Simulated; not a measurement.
## GaAs (F-43m): zone-centre modes under pressure

Aim: how do the optical modes of GaAs (F-43m) move with volume?

Method: DFT LDA, scalar-relativistic, plane waves, PAW; PAW set soft_1.

### Step 1. The structure

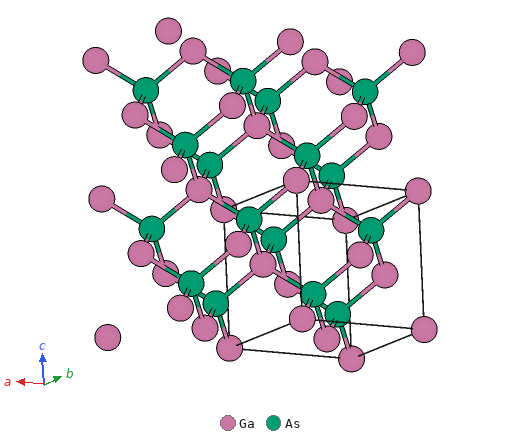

Start, viewed from a free direction; gallium pink, arsenic teal. 2×1×2 cells are drawn. This picture shows the conventional cell, with its axes. Bonds to atoms that aren't drawn are left out. Some periodic images of atoms are drawn too.

### Step 2. Relaxation

The cell and atoms are relaxed, since residual forces and stress would shift the frequencies.

File input.yaml:

```yaml
crystal:
  lattice:
    - [0.0, 2.82685, 2.82685]
    - [2.82685, 0.0, 2.82685]
    - [2.82685, 2.82685, 0.0]
  atoms:
    - { symbol: Ga, position: [0.0, 0.0, 0.0] }
    - { symbol: As, position: [0.75, 0.75, 0.75] }
kpoints:
  mp_grid: { grid: [12, 12, 12] }
hamiltonian:
  xc: lda
  pseudopotentials: { kind: paw, paw: { folder: soft_1 }, xc_functional: pbe }
scf:
  occupations: { method: gaussian, width: 0.01 }
output:
  forces: true
  stress: true
  eigenvalues: true
relax:
  adjacent_minimum: "off"
  f_tol: 0.005
  max_steps: 80
  cell: { stress_tol: 0.05 }
```

Launch:

```
$ dft run input.yaml --threads 4 --pin off --max-ram 10240MiB --backend cpu --events-out ev --progress --plain --runs-dir out
```

Numbers of over 12 decimals in the logs are rounded to 6 here.

The log of the run:

```text
Engine: dft, aarch64-unknown-linux-gnu
Pseudopotentials: kind: paw
Pseudopotential: Ga, paw, valence charge 13, recommended cutoff 420 eV (normal), soft_1/Ga.paw
Pseudopotential: As, paw, valence charge 15, recommended cutoff 420 eV (normal), soft_1/As.paw
Functional definition: SPW92
  exchange = slater_x
  correlation = pw_c
Crystal: 2 atoms, lattice volume = 45.179 Å³
Basis set: ecut = 420 eV, 893 PW (Γ)
Bands: 18, of which v1, the nominal top of the filled ones, is band 14 counted from 1 (13 counted from 0)
Symmetry: 24 space group operations
Space group: F-43m (ITA 216), of the structure as read, at distance tolerance 3.6e-5 Å
k-points: 72 of 1728 (time reversal used)
Non-local potential: Ga, projectors of the file, l = 0: 2, l = 1: 2, l = 2: 3, l = 3: 1
Non-local potential: As, projectors of the file, l = 0: 2, l = 1: 2, l = 2: 3, l = 3: 1
PAW form: soft (Blöchl's): semilocal exchange-correlation on the pseudo side does not see the compensation charge
PAW frozen core: Ga, regenerated for the run's functional, and the local potential with it (the file was generated under x = pbe(κ = 0.804, μ = 0.219515), c = pbe(β = 0.066725))
PAW frozen core: As, regenerated for the run's functional, and the local potential with it (the file was generated under x = pbe(κ = 0.804, μ = 0.219515), c = pbe(β = 0.066725))
PAW one-centre angular grid: Ga, 590 points (default); XC on 64 Gauss nodes
PAW one-centre angular grid: As, 590 points (default); XC on 64 Gauss nodes
Initial density: superposition of atomic densities (chi_scale 0.1, normalization cell, long waves kept (reshape's long-wave potential 0.00 eV rms))
Initial wavefunctions: pseudopotential atomic-orbital guess
Functional: x = slater, c = lda
SCF iter   1: F=—  HF=-8481.449952 eV  |F-HF|=—  |Δ(HF+E_count)|=         —  Δρ=4.16e-2  dr2=4.85e-1  ethr=3.10e-3  ⟨swp⟩=6.0  Hψ=6237  notcnv=0
preconditioner: auto → none  [insulator: Δε(μ)=0.359 eV  Ē_g=15.753 eV  σ=0.010 eV  W_gap=1.00  n_scr=14 (ndim 8)  ℏωp=23.4 eV  f_vac=0.001  D(μ)=0.00/eV (n_scr^D=0)  ε∞_Penn≈3.2]
SCF iter   2: F=—  HF=-8481.324398 eV  |F-HF|=—  |Δ(HF+E_count)|=   1.26e-1  Δρ=1.71e-2  dr2=7.67e-2  ethr=1.73e-3  ⟨swp⟩=2.0  Hψ=2160  notcnv=0
SCF iter   3: F=—  HF=-8481.305896 eV  |F-HF|=—  |Δ(HF+E_count)|=   1.85e-2  Δρ=5.67e-3  dr2=7.50e-3  ethr=2.74e-4  ⟨swp⟩=2.2  Hψ=2253  notcnv=0
SCF iter   4: F=—  HF=-8481.299854 eV  |F-HF|=—  |Δ(HF+E_count)|=   6.04e-3  Δρ=1.02e-3  dr2=1.69e-4  ethr=2.68e-5  ⟨swp⟩=2.9  Hψ=2371  notcnv=0
SCF iter   5: F=—  HF=-8481.299864 eV  |F-HF|=—  |Δ(HF+E_count)|=   1.07e-5  Δρ=2.03e-4  dr2=1.96e-5  ethr=6.05e-7  ⟨swp⟩=2.0  Hψ=2585  notcnv=0
SCF iter   6: F=—  HF=-8481.299857 eV  |F-HF|=—  |Δ(HF+E_count)|=   7.85e-6  Δρ=6.17e-5  dr2=1.02e-6  ethr=7.01e-8  ⟨swp⟩=2.0  Hψ=2469  notcnv=0
SCF iter   7: F=—  HF=-8481.299856 eV  |F-HF|=—  |Δ(HF+E_count)|=   2.68e-7  Δρ=1.49e-5  dr2=3.93e-8  ethr=3.57e-10  ⟨swp⟩=6.0  Hψ=6716  notcnv=0
SCF iter   8: F=-8481.299856 eV  HF=-8481.299856 eV  |F-HF|=5.37e-9  |Δ(HF+E_count)|=   1.77e-8  Δρ=3.41e-6  dr2=2.38e-9  ethr=1.40e-10  ⟨swp⟩=4.3  Hψ=4780  notcnv=0
SCF 1 converged in 8 iterations: F = -8481.299856 eV  dr2 = 2.38e-9
  greatest PAW one-centre occupation: 0.999 electrons in one spin orbital (limit 2), on the As atom at site 1 (counted from 0), in its partial waves of l = 2
relax step   1: F+E_penalty+E_count = -8481.29985633 eV  Δ(F+E_penalty+E_count) = +0.000e0 eV  max|allowed force component| = 2.566e-18 eV/Å  Δτ_max = 0.0000 Å  P = -1.878 GPa  Ω = 45.179 Å³  (8 SCF iters, dr2 threshold 1.00e-7 eV, accepted)
Crystal: 2 atoms, lattice volume = 44.191 Å³
Basis set: ecut = 420 eV, 869 PW (Γ)
Initial density: handed on by an earlier stage of this run
Initial wavefunctions: those handed on with the density
iter 1 solved again at ethr=1.98e-6 eV; its pass at ethr=3.10e-3 eV (dr2=5.55e-4 eV) is discarded
SCF iter   1: F=—  HF=-8481.307146 eV  |F-HF|=—  |Δ(HF+E_count)|=         —  Δρ=1.03e-3  dr2=5.48e-4  ethr=1.98e-6  ⟨swp⟩=2.1  Hψ=8613  notcnv=0
preconditioner: auto → none  [insulator: Δε(μ)=0.456 eV  Ē_g=15.581 eV  σ=0.010 eV  W_gap=1.00  n_scr=14 (ndim 8)  ℏωp=23.7 eV  f_vac=0.064  D(μ)=0.00/eV (n_scr^D=0)  ε∞_Penn≈3.3]
SCF iter   2: F=—  HF=-8481.307003 eV  |F-HF|=—  |Δ(HF+E_count)|=   1.44e-4  Δρ=4.15e-4  dr2=7.22e-5  ethr=1.96e-6  ⟨swp⟩=2.1  Hψ=1523  notcnv=0
SCF iter   3: F=—  HF=-8481.306990 eV  |F-HF|=—  |Δ(HF+E_count)|=   1.21e-5  Δρ=1.22e-4  dr2=3.44e-6  ethr=2.58e-7  ⟨swp⟩=2.0  Hψ=2240  notcnv=0
SCF iter   4: F=—  HF=-8481.306988 eV  |F-HF|=—  |Δ(HF+E_count)|=   2.21e-6  Δρ=2.97e-5  dr2=2.24e-7  ethr=1.23e-8  ⟨swp⟩=2.0  Hψ=2304  notcnv=0
SCF iter   5: F=-8481.306988 eV  HF=-8481.306988 eV  |F-HF|=5.43e-8  |Δ(HF+E_count)|=   5.02e-8  Δρ=1.10e-5  dr2=4.57e-8  ethr=7.14e-10  ⟨swp⟩=5.0  Hψ=5958  notcnv=0
SCF 2 converged in 5 iterations: F = -8481.306988 eV  dr2 = 4.57e-8
relax step   2: F+E_penalty+E_count = -8481.30698825 eV  Δ(F+E_penalty+E_count) = -7.132e-3 eV  max|allowed force component| = 1.344e-17 eV/Å  Δτ_max = 0.0000 Å  P = -0.351 GPa  Ω = 44.191 Å³  energy of the carried Pulay correction = +1.564e-4 eV  (5 SCF iters, dr2 threshold 2.00e-7 eV, accepted)
Crystal: 2 atoms, lattice volume = 43.970 Å³
iter 1 solved again at ethr=1.04e-7 eV; its pass at ethr=3.10e-3 eV (dr2=2.92e-5 eV) is discarded
SCF iter   1: F=—  HF=-8481.307264 eV  |F-HF|=—  |Δ(HF+E_count)|=         —  Δρ=2.38e-4  dr2=2.89e-5  ethr=1.04e-7  ⟨swp⟩=2.1  Hψ=7558  notcnv=0
preconditioner: auto → none  [insulator: Δε(μ)=0.493 eV  Ē_g=15.597 eV  σ=0.010 eV  W_gap=1.00  n_scr=14 (ndim 8)  ℏωp=23.8 eV  f_vac=0.064  D(μ)=0.00/eV (n_scr^D=0)  ε∞_Penn≈3.3]
SCF iter   2: F=—  HF=-8481.307257 eV  |F-HF|=—  |Δ(HF+E_count)|=   7.19e-6  Δρ=9.64e-5  dr2=3.85e-6  ethr=1.03e-7  ⟨swp⟩=2.5  Hψ=1848  notcnv=0
SCF iter   3: F=—  HF=-8481.307256 eV  |F-HF|=—  |Δ(HF+E_count)|=   5.60e-7  Δρ=3.27e-5  dr2=2.39e-7  ethr=1.38e-8  ⟨swp⟩=3.0  Hψ=2703  notcnv=0
SCF iter   4: F=-8481.307256 eV  HF=-8481.307256 eV  |F-HF|=5.56e-9  |Δ(HF+E_count)|=   1.64e-7  Δρ=7.29e-6  dr2=1.45e-8  ethr=7.14e-10  ⟨swp⟩=5.2  Hψ=6013  notcnv=0
SCF 3 converged in 4 iterations: F = -8481.307256 eV  dr2 = 1.45e-8
relax step   3: F+E_penalty+E_count = -8481.30725582 eV  Δ(F+E_penalty+E_count) = -2.676e-4 eV  max|allowed force component| = 1.344e-17 eV/Å  Δτ_max = 0.0000 Å  P = +0.018 GPa  Ω = 43.970 Å³  energy of the carried Pulay correction = +1.920e-4 eV  (4 SCF iters, dr2 threshold 2.00e-7 eV, accepted)
Initial wavefunctions: pseudopotential atomic-orbital guess (no wavefunctions were taken with the density)
iter 1 solved again at ethr=2.86e-7 eV; its pass at ethr=3.10e-3 eV (dr2=8.00e-5 eV) is discarded
SCF iter   1: F=—  HF=-8481.307065 eV  |F-HF|=—  |Δ(HF+E_count)|=         —  Δρ=2.67e-5  dr2=1.27e-7  ethr=2.86e-7  ⟨swp⟩=3.0  Hψ=9578  notcnv=0
preconditioner: auto → none  [insulator: Δε(μ)=0.492 eV  Ē_g=15.594 eV  σ=0.010 eV  W_gap=1.00  n_scr=14 (ndim 8)  ℏωp=23.8 eV  f_vac=0.067  D(μ)=0.00/eV (n_scr^D=0)  ε∞_Penn≈3.3]
SCF iter   2: F=—  HF=-8481.307065 eV  |F-HF|=—  |Δ(HF+E_count)|=   5.16e-7  Δρ=1.83e-5  dr2=6.26e-8  ethr=4.55e-10  ⟨swp⟩=2.1  Hψ=2159  notcnv=0
SCF iter   3: F=—  HF=-8481.307065 eV  |F-HF|=—  |Δ(HF+E_count)|=  2.96e-10  Δρ=2.28e-6  dr2=1.80e-9  ethr=2.24e-10  ⟨swp⟩=2.1  Hψ=1904  notcnv=0
SCF iter   4: F=—  HF=-8481.307065 eV  |F-HF|=—  |Δ(HF+E_count)|=   5.11e-9  Δρ=1.07e-6  dr2=2.68e-10  ethr=6.42e-12  ⟨swp⟩=2.0  Hψ=2307  notcnv=0
SCF iter   5: F=-8481.307065 eV  HF=-8481.307065 eV  |F-HF|=7.28e-12  |Δ(HF+E_count)|=  1.00e-10  Δρ=2.33e-7  dr2=1.71e-11  ethr=1.00e-12  ⟨swp⟩=4.1  Hψ=6904  notcnv=0
SCF 4 converged in 5 iterations: F = -8481.307065 eV  dr2 = 1.71e-11
relax step   4: F+E_penalty+E_count = -8481.30706505 eV  Δ(F+E_penalty+E_count) = +1.908e-4 eV  max|allowed force component| = 1.279e-17 eV/Å  Δτ_max = 0.0000 Å  P = +0.017 GPa  Ω = 43.970 Å³  stress off target by 1.69e-2 GPa  SCF on the basis re-selected at this cell (its energy is not comparable with the rows above)  (5 SCF iters)
basis re-selected at this cell: Δ(F+E_penalty+E_count) = +1.908e-4 eV, ΔP = -0.001 GPa vs the last step (what re-selecting the basis moved, of the pressure what is left beyond the Pulay correction that the steps carried, after the strain that the cell walked since its last selection, with what the two solves' SCF thresholds leave and, on support functions, any second-order correction that the steps lacked; it is no m [...]
SCF converged after 5 iterations
Free energy (F): -8481.307065 eV
Harris-Foulkes:  -8481.307065 eV  (|F-HF|=7.28e-12)
Internal energy: -8481.307065 eV  (E = F + TS)
E sigma→0 (E₀):  -8481.307065 eV
Fermi energy:    8.222183 eV
--- Per-component energies (eV) ---
  E_band       = -322.453382
  E_kinetic    = 211.345200
  E_local      = -3627.653557  (includes V_loc(G=0)·N_el)
  E_nonlocal   = -481.089220
  E_hartree    = 2116.957866
  E_xc         = -133.899511
  E_vxc        = -131.202580  (∫ρ·V_xc dr)
  E_paw        = -3847.518827  (= ΣΔE_a)
  E_vpaw       = -527.768641  (= ΣTr[D̂ρ^β])
  E_aug_tail   = -0.000221  (compensation charges beyond the density's cutoff)
  E_ewald      = -2723.252505
  E_core_change = 3.803710  (= ΣΔE_core)
  E_smearing   = -0.000000  (= −TS)
  E_closure    = 0.000000  (closes the sum)
  Σ components = -8481.307065   (vs F -8481.307065, Δ=0.00e0)
--- Forces (eV/Å), atoms counted from 1 ---
  atom   1  Ga    -0.00000000    -0.00000000    -0.00000000
  atom   2  As     0.00000000     0.00000000    -0.00000000
  max |Σ_I F_I| component: 2.47e-17 eV/Å
--- Stress (GPa, compression-positive) ---
        0.016942       0.000000       0.000000
        0.000000       0.016942       0.000000
        0.000000       0.000000       0.016942
  P = ⅓ Tr σ = 0.0169 GPa (0.169 kbar)
--- Band table (eV; the first three rows and the last of 72) ---
  k-point 0: bands = [... 10 lower, -5.0030, 7.9759, 7.9759, 7.9759, 8.4682, 11.6729, 11.6729, 11.6729]
  k-point 1: bands = [... 10 lower, -4.9180, 6.7243, 7.8566, 7.8566, 9.3254, 11.8268, 11.8481, 11.8481]
  k-point 2: bands = [... 10 lower, -4.6704, 5.1886, 7.5776, 7.5776, 9.5749, 12.2376, 12.2376, 12.6382]
  k-point 71: bands = [... 10 lower, -2.3288, 1.1766, 4.2924, 4.4830, 12.6303, 12.6404, 13.3673, 13.9476]
--- Relaxed structure (3 steps of the walk, 3 accepted, 1 SCFs on fresh bases) ---
  F+E_penalty+E_count = -8481.30706505 eV   max|allowed force component| = 1.279e-17 eV/Å   (the final SCF, on the basis selected at the relaxed cell)
  cell:  # Å, volume = 43.9695 Å³
    - [0, 2.801392, 2.801392]
    - [2.801392, 0, 2.801392]
    - [2.801392, 2.801392, 0]
  atoms:
    - { symbol: Ga, position: [0, 0, 0] }
    - { symbol: As, position: [0.750000, 0.750000, 0.750000] }
```

Elapsed: 7.7 s, on 4 threads of Arm Neoverse V1, shared host; peak memory 0.41 GiB.

The steps of the relaxation:

| step | energy less that of the first step (eV) | largest force component (eV/Å) | pressure (GPa) | volume (Å³) |
| --- | --- | --- | --- | --- |
| 1 | 0.0000 | 0.0000 | -1.88 | 45.18 |
| 2 | -0.0071 | 0.0000 | -0.35 | 44.19 |
| 3 | -0.0074 | 0.0000 | 0.02 | 43.97 |
| 4* | -0.0072 | 0.0000 | 0.02 | 43.97 |

Relaxation steps marked * repeat the geometry before them on a plane-wave basis chosen anew for their cell, so energy and pressure can jump there.

The run keeps the 24 symmetry operations that it works with, so distortions that break them were not tested.

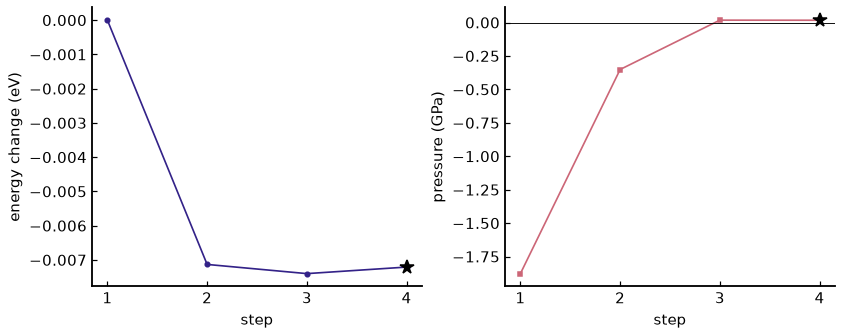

Energy and pressure along the relaxation. Stars mark steps on a basis chosen anew.

| conventional cell, symmetrised | before | after | change |
| --- | --- | --- | --- |
| a (Å) | 5.654 | 5.603 | -0.9 % |
| b (Å) | 5.654 | 5.603 | -0.9 % |
| c (Å) | 5.654 | 5.603 | -0.9 % |
| volume (Å³/atom) | 22.59 | 21.98 | -2.7 % |

The relaxed structure:

```
Ga As
1.0
     0.00000    2.80139    2.80139
     2.80139    0.00000    2.80139
     2.80139    2.80139    0.00000
Ga As
1 1
Direct
  0.00000 0.00000 0.00000
  0.75000 0.75000 0.75000
```

This step gave:

```yaml
pressure: 0.01694 GPa
gap_on_the_k_mesh: 0.4923 eV
volume_per_atom: 21.98 Å³
```

In this step the volume went from 22.59 to 21.98 Å³/atom.

### Step 3. Tight relaxation

Phonons need small forces and stress, so the relaxation is finished with tight tolerances on 12×12×12 k points.

input.yaml, the sections that differ from step 2:

```yaml
crystal:
  lattice:
    - [0.0, 2.8013923161, 2.8013923161]
    - [2.8013923161, 0.0, 2.8013923161]
    - [2.8013923161, 2.8013923161, 0.0]
  atoms:
    - { symbol: Ga, position: [0.0, 0.0, 0.0] }
    - { symbol: As, position: [0.75, 0.75, 0.75] }
scf:
  occupations: { method: fixed }
relax:
  adjacent_minimum: "off"
  f_tol: 0.001
  max_steps: 60
  cell: { stress_tol: 0.01 }
# kpoints, hamiltonian, output: as in step 2
```

The log of the run:

```text
[...]
Crystal: 2 atoms, lattice volume = 43.970 Å³
Basis set: ecut = 420 eV, 869 PW (Γ)
Bands: 18, of which v1, the nominal top of the filled ones, is band 14 counted from 1 (13 counted from 0)
Symmetry: 24 space group operations
[...]
k-points: 72 of 1728 (time reversal used)
[...]
k-point 71: bands = [... 10 lower, -2.3308, 1.1749, 4.2908, 4.4814, 12.6277, 12.6370, 13.3642, 13.9450]
--- Relaxed structure (2 steps of the walk, 2 accepted, 1 SCFs on fresh bases) ---
[...]
cell:  # Å, volume = 43.9776 Å³
    - [0, 2.801563, 2.801563]
    - [2.801563, 0, 2.801563]
    - [2.801563, 2.801563, 0]
  atoms:
    - { symbol: Ga, position: [0, 0, 0] }
    - { symbol: As, position: [0.750000, 0.750000, 0.750000] }
[key lines of the parts left out:]
SCF converged after 5 iterations
Free energy (F): -8481.307064 eV
Fermi energy:    7.973430 eV
P = ⅓ Tr σ = 0.0034 GPa (0.034 kbar)
```

Wall time 5.9 s (4 threads); peak memory 0.39 GiB.

Little changed from the start: no atom moved by 0.005 Å and no cell edge by 0.1 %.

Numbers from this step:

```
pressure          : 0.003407 GPa
gap on the k-mesh : 0.4909 eV
volume per atom   : 21.99 Å³
```

The forces vanish by symmetry and the pressure is 0.003 GPa, within the tolerances set. The cell now holds 21.99 Å³/atom.

(Continued in part 2 of 3.)

[Logs are printed without paths, hosts, clocks, repeated set-up lines and the standing remarks that a program may print on its own settings, such as how far it seeks lower states.]

[Hosts, paths, dates, database ids (printed as entryN), source tags and the programs' standing remarks are cut or masked in the printed files.]
